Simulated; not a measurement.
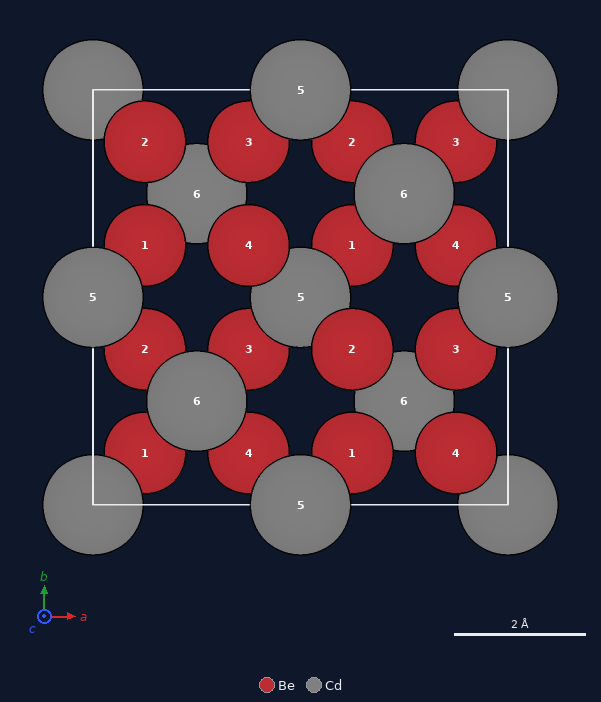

Fig. 1: The starting structure (spheres-only view of the cell 4 times as large as that of the calculation, set on its symmetry axes, along the c axis; atoms are numbered from 1 in the order of the input). An atom can appear more than once, as a periodic image.

## Be2Cd: geometry relaxation (part 1 of 2)

System: Be2Cd (Fd-3m, 6 atoms in the cell).
Method: DFT r2SCAN, scalar-relativistic, plane waves, PAW, no spin polarisation.

The structure was made by swapping elements on the sites of another compound; it need not be a known phase. It belongs to a series of runs on one base structure; here: Ag -> Cd on all its sites, cell and atoms relaxed. Figures and captions count atoms from 1; the log counts them from 0 in places.

Output
```
Engine: dft, aarch64-unknown-linux-gnu
Pseudopotentials: kind: paw
Pseudopotential: Be, paw, valence charge 2, recommended cutoff 500 eV (meta_gga), Be.paw
Pseudopotential: Cd, paw, valence charge 20, recommended cutoff 500 eV (meta_gga), Cd.paw
Functional definition: r2SCAN
  parameter k0 = 0.174
  parameter k1 = 0.065
  parameter a1 = 4.9479
  exchange = r2scan_x(k0 = k0, k1 = k1, a1 = a1)
  correlation = r2scan_c
Crystal: 6 atoms, lattice volume = 64.570 Å³
Basis set: ecut = 500 eV, 1639 PW (Γ), exchange–correlation on 144×144×144 points (64 copies of the dense FFT grid, shifted against one another)
Bands: 30, of which v1, the nominal top of the filled ones, is band 24 counted from 1 (23 counted from 0)
Symmetry: 48 space group operations
Space group: Fd-3m (ITA 227), of the structure as read, at distance tolerance 4.0e-5 Å
k-points: 16 of 216
Non-local potential: Be, projectors of the file, l = 0: 2, l = 1: 2, l = 2: 1
Non-local potential: Cd, projectors of the file, l = 0: 3, l = 1: 2, l = 2: 2, l = 3: 1
PAW form: soft (Blöchl's): semilocal exchange-correlation on the pseudo side does not see the compensation charge
PAW frozen core: Be, regenerated for the run's functional (the file was generated under x = pbe(κ = 0.804, μ = 0.2195149727645171), c = pbe(β = 0.06672455060314922))
PAW frozen core: Cd, regenerated for the run's functional (the file was generated under x = pbe(κ = 0.804, μ = 0.2195149727645171), c = pbe(β = 0.06672455060314922))
PAW one-centre angular grid: Be, 302 points (default); XC on 255 of its mesh's 2635 points in the sphere
PAW one-centre angular grid: Cd, 590 points (default); XC on 160 Gauss nodes
Initial density: superposition of atomic densities (neutral atoms: chi_scale 0, normalization atom), corrected by the library's trained network
Initial wavefunctions: pseudopotential atomic-orbital guess
Functional: x = r2scan, c = r2scan; τ floored in thin density (d = 2e-4 eV/Å³)
SCF iter   1: F=—  HF=-16907.739188 eV  |F-HF|=—  |Δ(HF+E_count)|=         —  Δρ=8.24e-3  dr2=2.84e-2  dr2_τ=1.24e-1  ethr=1.77e-3  ⟨swp⟩=7.0  Hψ=2123  notcnv=0
preconditioner: auto → none  [insulator: Δε(μ)=0.415 eV  Ē_g=12.516 eV  σ=0.100 eV  W_gap=0.75  n_scr=14 (ndim 8)  ℏωp=26.1 eV  f_vac=0.000  D(μ)=0.50/eV (n_scr^D=0)  ε∞_Penn≈5.4]
SCF iter   2: F=—  HF=-16907.777480 eV  |F-HF|=—  |Δ(HF+E_count)|=   3.83e-2  Δρ=3.91e-3  dr2=3.99e-3  dr2_τ=9.56e-4  ethr=5.92e-5  ⟨swp⟩=2.0  Hψ=938  notcnv=0  defer=22
SCF iter   3: F=—  HF=-16907.779618 eV  |F-HF|=—  |Δ(HF+E_count)|=   2.14e-3  Δρ=1.57e-3  dr2=9.67e-4  dr2_τ=5.03e-5  ethr=8.31e-6  ⟨swp⟩=2.0  Hψ=698  notcnv=0  defer=22
SCF iter   4: F=—  HF=-16907.779677 eV  |F-HF|=—  |Δ(HF+E_count)|=   5.85e-5  Δρ=3.01e-4  dr2=3.97e-5  dr2_τ=3.76e-6  ethr=2.01e-6  ⟨swp⟩=2.1  Hψ=722  notcnv=0  defer=22
SCF iter   5: F=—  HF=-16907.779686 eV  |F-HF|=—  |Δ(HF+E_count)|=   9.68e-6  Δρ=5.98e-5  dr2=1.30e-6  dr2_τ=1.70e-7  ethr=8.27e-8  ⟨swp⟩=2.0  Hψ=709  notcnv=0  defer=22
SCF iter   6: F=-16907.779687 eV  HF=-16907.779687 eV  |F-HF|=2.06e-8  |Δ(HF+E_count)|=   1.08e-6  Δρ=1.01e-5  dr2=3.97e-8  dr2_τ=1.71e-9  ethr=2.08e-10  ⟨swp⟩=7.0  Hψ=2135  notcnv=0
SCF 1 converged in 6 iterations: F = -16907.779687 eV  dr2 = 3.97e-8
  greatest PAW one-centre occupation: 1.001 electrons in one spin orbital (limit 2), on the Cd atom at site 5 (counted from 0), in its partial waves of l = 0
relax step   1: F+E_penalty+E_count = -16907.77968749 eV  Δ(F+E_penalty+E_count) = +0.000e0 eV  max|allowed force component| = 9.252e-18 eV/Å  Δτ_max = 0.0000 Å  P = +16.142 GPa  Ω = 64.570 Å³  (6 SCF iters, dr2 threshold 1.00e-7 eV, accepted)
Crystal: 6 atoms, lattice volume = 73.592 Å³
Basis set: ecut = 500 eV, 1893 PW (Γ), exchange–correlation on 144×144×144 points (64 copies of the dense FFT grid, shifted against one another)
Initial density: handed on by an earlier stage of this run
Initial wavefunctions: those handed on with the density
iter 1 solved again at ethr=8.19e-4 eV; its pass at ethr=3.10e-3 eV (dr2=3.93e-1 eV) is discarded
SCF iter   1: F=—  HF=-16907.379843 eV  |F-HF|=—  |Δ(HF+E_count)|=         —  Δρ=1.81e-2  dr2=3.97e-1  dr2_τ=8.97e-1  ethr=8.19e-4  ⟨swp⟩=1.0  Hψ=2571  notcnv=0
preconditioner: auto → none  [insulator: Δε(μ)=0.464 eV  Ē_g=11.981 eV  σ=0.100 eV  W_gap=0.57  n_scr=14 (ndim 8)  ℏωp=24.5 eV  f_vac=0.000  D(μ)=1.38/eV (n_scr^D=8)  ε∞_Penn≈5.2]
SCF iter   2: F=—  HF=-16908.174621 eV  |F-HF|=—  |Δ(HF+E_count)|=   7.95e-1  Δρ=1.31e-2  dr2=8.19e-2  dr2_τ=3.78e-3  ethr=8.19e-4  ⟨swp⟩=2.1  Hψ=936  notcnv=0
SCF iter   3: F=—  HF=-16908.146435 eV  |F-HF|=—  |Δ(HF+E_count)|=   2.82e-2  Δρ=2.96e-3  dr2=7.08e-3  dr2_τ=4.91e-4  ethr=1.71e-4  ⟨swp⟩=2.0  Hψ=860  notcnv=0  defer=4
SCF iter   4: F=—  HF=-16908.145917 eV  |F-HF|=—  |Δ(HF+E_count)|=   5.18e-4  Δρ=1.06e-3  dr2=9.54e-4  dr2_τ=1.37e-5  ethr=1.48e-5  ⟨swp⟩=2.0  Hψ=896  notcnv=0  defer=4
SCF iter   5: F=—  HF=-16908.145523 eV  |F-HF|=—  |Δ(HF+E_count)|=   3.94e-4  Δρ=1.26e-4  dr2=5.89e-6  dr2_τ=1.15e-6  ethr=1.99e-6  ⟨swp⟩=2.0  Hψ=725  notcnv=0  defer=4
SCF iter   6: F=—  HF=-16908.145515 eV  |F-HF|=—  |Δ(HF+E_count)|=   8.15e-6  Δρ=7.25e-5  dr2=3.11e-6  dr2_τ=7.59e-8  ethr=1.25e-9  ⟨swp⟩=7.1  Hψ=2180  notcnv=0
SCF iter   7: F=-16908.145515 eV  HF=-16908.145515 eV  |F-HF|=1.25e-7  |Δ(HF+E_count)|=   5.12e-8  Δρ=2.14e-5  dr2=3.05e-7  dr2_τ=3.45e-9  ethr=1.25e-9  ⟨swp⟩=2.8  Hψ=1909  notcnv=0
SCF 2 converged in 7 iterations: F = -16908.145515 eV  dr2 = 3.05e-7
  greatest PAW one-centre occupation: 1.001 electrons in one spin orbital (limit 2), on the Cd atom at site 5 (counted from 0), in its partial waves of l = 1
relax step   2: F+E_penalty+E_count = -16908.14551477 eV  Δ(F+E_penalty+E_count) = -3.658e-1 eV  max|allowed force component| = 3.585e-17 eV/Å  Δτ_max = 0.0000 Å  P = -1.132 GPa  Ω = 73.592 Å³  energy of the carried Pulay correction = -3.654e-3 eV  (7 SCF iters, dr2 threshold 6.00e-7 eV, accepted)
Crystal: 6 atoms, lattice volume = 72.925 Å³
Basis set: ecut = 500 eV, 1837 PW (Γ), exchange–correlation on 144×144×144 points (64 copies of the dense FFT grid, shifted against one another)
iter 1 solved again at ethr=3.53e-6 eV; its pass at ethr=3.10e-3 eV (dr2=1.69e-3 eV) is discarded
SCF iter   1: F=—  HF=-16908.144081 eV  |F-HF|=—  |Δ(HF+E_count)|=         —  Δρ=1.17e-3  dr2=1.59e-3  dr2_τ=3.98e-3  ethr=3.53e-6  ⟨swp⟩=1.8  Hψ=2185  notcnv=0
preconditioner: auto → none  [insulator: Δε(μ)=0.174 eV  Ē_g=11.667 eV  σ=0.100 eV  W_gap=0.67  n_scr=14 (ndim 8)  ℏωp=24.6 eV  f_vac=0.000  D(μ)=0.74/eV (n_scr^D=0)  ε∞_Penn≈5.4]
SCF iter   2: F=—  HF=-16908.148700 eV  |F-HF|=—  |Δ(HF+E_count)|=   4.62e-3  Δρ=8.14e-4  dr2=3.14e-4  dr2_τ=1.29e-5  ethr=3.31e-6  ⟨swp⟩=2.0  Hψ=839  notcnv=0
SCF iter   3: F=—  HF=-16908.148580 eV  |F-HF|=—  |Δ(HF+E_count)|=   1.19e-4  Δρ=1.84e-4  dr2=2.64e-5  dr2_τ=1.79e-6  ethr=6.53e-7  ⟨swp⟩=3.0  Hψ=1011  notcnv=0
SCF iter   4: F=—  HF=-16908.148580 eV  |F-HF|=—  |Δ(HF+E_count)|=   4.59e-7  Δρ=5.58e-5  dr2=2.82e-6  dr2_τ=4.13e-8  ethr=5.50e-8  ⟨swp⟩=2.0  Hψ=854  notcnv=0
SCF iter   5: F=-16908.148579 eV  HF=-16908.148579 eV  |F-HF|=3.47e-8  |Δ(HF+E_count)|=   1.03e-6  Δρ=7.61e-6  dr2=1.93e-8  dr2_τ=4.27e-9  ethr=1.25e-9  ⟨swp⟩=5.0  Hψ=1943  notcnv=0
SCF 3 converged in 5 iterations: F = -16908.148579 eV  dr2 = 1.93e-8
relax step   3: F+E_penalty+E_count = -16908.14857895 eV  Δ(F+E_penalty+E_count) = -3.064e-3 eV  max|allowed force component| = 2.390e-17 eV/Å  Δτ_max = 0.0000 Å  P = -0.210 GPa  Ω = 72.925 Å³  energy of the carried Pulay correction = -3.400e-3 eV  (5 SCF iters, dr2 threshold 6.00e-7 eV, accepted)
Initial wavefunctions: pseudopotential atomic-orbital guess (no wavefunctions were taken with the density)
iter 1 solved again at ethr=2.32e-8 eV; its pass at ethr=3.10e-3 eV (dr2=1.11e-5 eV) is discarded
SCF iter   1: F=—  HF=-16908.153159 eV  |F-HF|=—  |Δ(HF+E_count)|=         —  Δρ=3.13e-4  dr2=9.59e-6  dr2_τ=9.49e-5  ethr=2.32e-8  ⟨swp⟩=3.0  Hψ=3363  notcnv=0
preconditioner: auto → none  [insulator: Δε(μ)=0.168 eV  Ē_g=11.689 eV  σ=0.100 eV  W_gap=0.66  n_scr=14 (ndim 8)  ℏωp=24.6 eV  f_vac=0.000  D(μ)=0.77/eV (n_scr^D=0)  ε∞_Penn≈5.4]
SCF iter   2: F=—  HF=-16908.153197 eV  |F-HF|=—  |Δ(HF+E_count)|=   3.80e-5  Δρ=1.50e-4  dr2=2.19e-6  dr2_τ=1.90e-6  ethr=2.00e-8  ⟨swp⟩=3.0  Hψ=911  notcnv=0
SCF iter   3: F=—  HF=-16908.153188 eV  |F-HF|=—  |Δ(HF+E_count)|=   9.55e-6  Δρ=2.43e-5  dr2=2.58e-7  dr2_τ=3.80e-8  ethr=4.56e-9  ⟨swp⟩=2.0  Hψ=736  notcnv=0
SCF iter   4: F=—  HF=-16908.153188 eV  |F-HF|=—  |Δ(HF+E_count)|=   1.46e-8  Δρ=5.66e-6  dr2=8.67e-9  dr2_τ=3.16e-9  ethr=5.38e-10  ⟨swp⟩=2.0  Hψ=828  notcnv=0
SCF iter   5: F=-16908.153188 eV  HF=-16908.153188 eV  |F-HF|=4.24e-9  |Δ(HF+E_count)|=   1.71e-8  Δρ=2.90e-6  dr2=2.18e-9  dr2_τ=8.74e-10  ethr=1.25e-11  ⟨swp⟩=4.0  Hψ=1453  notcnv=0
SCF 4 converged in 5 iterations: F = -16908.153188 eV  dr2 = 2.18e-9
relax step   4: F+E_penalty+E_count = -16908.15318791 eV  Δ(F+E_penalty+E_count) = -4.609e-3 eV  max|allowed force component| = 2.409e-17 eV/Å  Δτ_max = 0.0000 Å  P = -0.164 GPa  Ω = 72.925 Å³  stress off target by 1.64e-1 GPa  SCF on the basis re-selected at this cell (its energy is not comparable with the rows above)  (5 SCF iters)
```

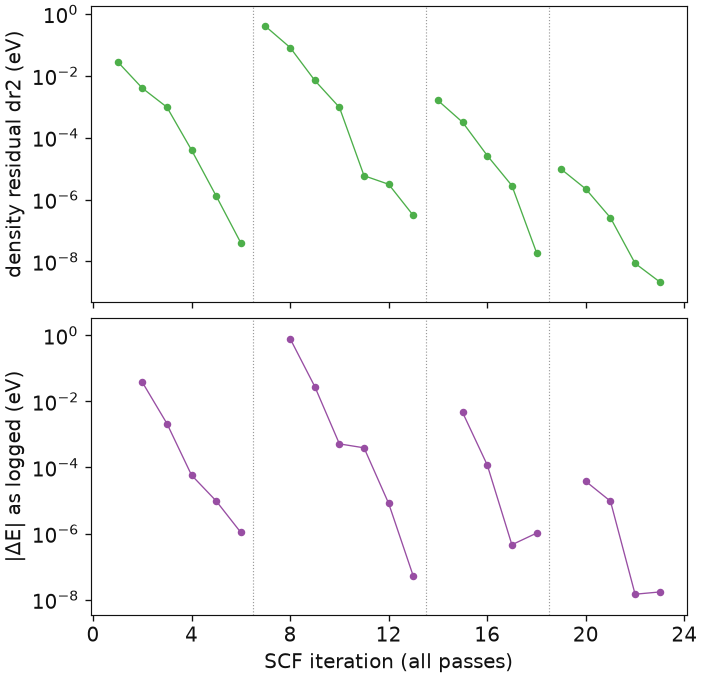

Fig. 2: Convergence of the self-consistent field: density residual dr2 and size of the energy change against the SCF iteration. The dotted lines part the SCF passes of the relaxation: geometry steps, rejected trials and re-solves on a re-selected basis. The passes take 6, 7, 5 and 5 iterations.

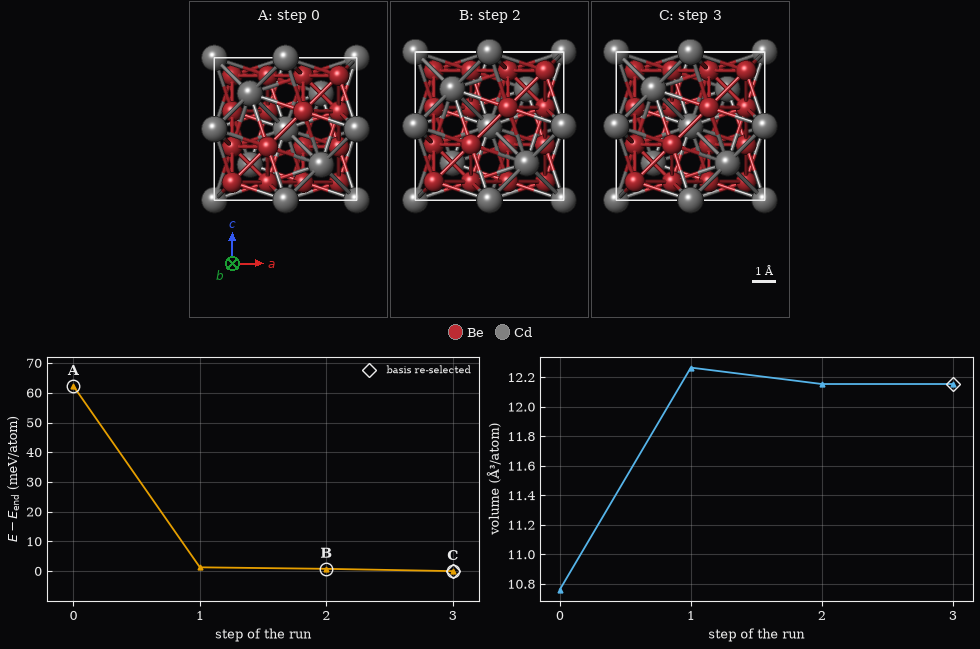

Fig. 3: Frames of the relaxation (ball-and-stick view of the cell 4 times as large as that of the calculation, set on its symmetry axes, along the b axis) above the curves, on which the letters mark them (the first geometry is step 0 here and step 1 in the log).

Cost: the r2SCAN cell relaxation behind this (6 atoms in its input) took 23 s on one thread of Arm Neoverse V1, with a peak memory of 0.55 GiB. The command was `dft run input.yaml --threads 1 --pin off --max-ram 2560MiB --backend cpu --events-out ev --progress --plain --runs-dir out`. The host was shared with other jobs. The program was a development build.
